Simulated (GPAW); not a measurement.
Two runs for the B K edge of atom 1 in LiB (P6_3/mmc). Run A: GPAW, LDA, excited-electron core hole (neutral cell), 24-atom cell with 6.9 Å between holes, 4×4×4 k points, dipole transitions, Gaussian full width 0.9 eV up to 4 eV, rising linearly to 3.5 eV at 25 eV. Run B differs in one choice.

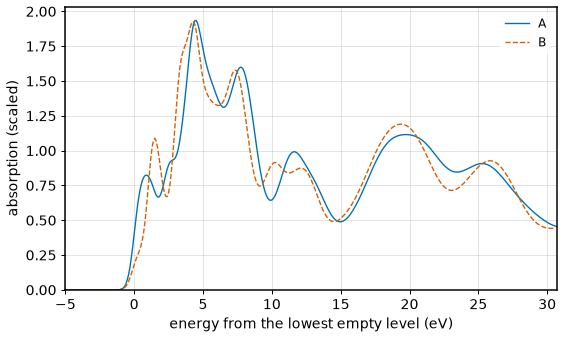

Energy from the lowest empty level; intensity scaled to a mean of 1 over the first 20 eV.

**Question.** What was changed?
a) the volume of the cell
b) the broadening
c) the plane-wave cutoff
d) the size of the supercell

(d): run B changes the supercell atoms from 24 to 8, and the k mesh follows the cell. The scaled spectrum changes by 16 % r.m.s. The highest intensity below 16 eV goes from 4.5 eV (1.94) to 4.3 eV (1.93). Other settings could leave a like mark; this is the one that was changed.

Run times and hardware (GPAW, LDA, LiB, cutoff 500 eV), all on 4 MPI ranks of Arm Neoverse V2, shared host:

| run | atoms | k-mesh | spectrum's k-mesh | empty bands | core hole | wall time |
| --- | --- | --- | --- | --- | --- | --- |
| SCF | 4 | 7×7×8 | – | – | – | 8.2 s |
| core-level spectrum | 24 | 3×3×3 | 4×4×4 | 156 | XCH | 5.3 min |
| core-level spectrum (altered settings) | 8 | 5×5×3 | 6×6×4 | 54 | XCH | 15 s |

[Hosts, paths, dates, database ids (printed as entryN), source tags and the programs' standing remarks are cut or masked in the printed files.]

[Lists of maxima count a maximum above −3 eV only where it reaches 4 % of the highest in the window and stands out from its surroundings by 2 % of it (1.5 % where it reaches 55 %); shoulders and weaker maxima are passed over, and of the rest the first, up to two pre-edge ones and the few strongest are named.]
